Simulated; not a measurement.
# CdSe: the cost of one run

Method: DFT PBEsol, scalar-relativistic, plane waves, PAW.

The COD entry's cell or inner coordinates are ideal or old and differ from later refinements, so a difference from it is no clean test against experiment.

## (1) The starting structure

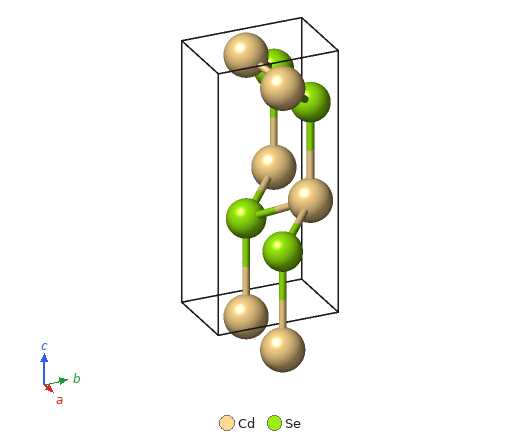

The starting structure, seen slightly off an axis (cadmium orange, selenium green). 2×1×1 cells are drawn. Atoms on the faces are drawn again on the opposite ones.

Structure file:

```cif
data_structure
_symmetry_space_group_name_H-M 'P6_3mc'
_symmetry_Int_Tables_number 186
_cell_length_a 4.3017
_cell_length_b 4.3017
_cell_length_c 7.0220
_cell_angle_alpha 90.000
_cell_angle_beta 90.000
_cell_angle_gamma 120.000
_cell_volume 112.53
loop_
_atom_site_label
_atom_site_type_symbol
_atom_site_symmetry_multiplicity
_atom_site_Wyckoff_symbol
_atom_site_fract_x
_atom_site_fract_y
_atom_site_fract_z
_atom_site_occupancy
Cd1 Cd 2 b 0.66667 0.33333 0.99969 1
Se1 Se 2 b 0.66667 0.33333 0.37531 1
```

An earlier run at PBEsol left this cell at 28.133 Å³/atom and 0.00 GPa (10×10×6 mesh), gap on the mesh 0.54 eV.

## (2) Formal polarisation by the Berry phase

File input.yaml:

```yaml
crystal:
  lattice:
    - [4.3017087156, 0.0, 0.0]
    - [-2.1508543578, 3.7253890274, 0.0]
    - [0.0, 0.0, 7.0219832127]
  atoms:
    - { symbol: Cd, position: [0.6666666667, 0.3333333333, -0.0003095309] }
    - { symbol: Cd, position: [0.3333333333, 0.6666666667, 0.4996904691] }
    - { symbol: Se, position: [0.6666666667, 0.3333333333, 0.3753095309] }
    - { symbol: Se, position: [0.3333333333, 0.6666666667, 0.8753095309] }
basis:
  ecutwfc: 420
  ecutrho_ratio: 4
kpoints:
  mp_grid: { grid: [10, 10, 6] }
hamiltonian:
  xc: pbesol
scf:
  occupations: { method: fixed }
  convergence: { dr2_threshold: 1.0e-11 }
output:
  forces: true
  stress: true
  eigenvalues: true
  polarization: {}
```

On the command line:

```bash
$ dft run input.yaml --threads 4 --pin off --max-ram 9216MiB --backend cpu --events-out ev --progress --plain --runs-dir out
```

What time and memory should one allow on 4 threads of Arm Neoverse V1, shared host?

About 24 s, with a peak of 1.2 GiB.
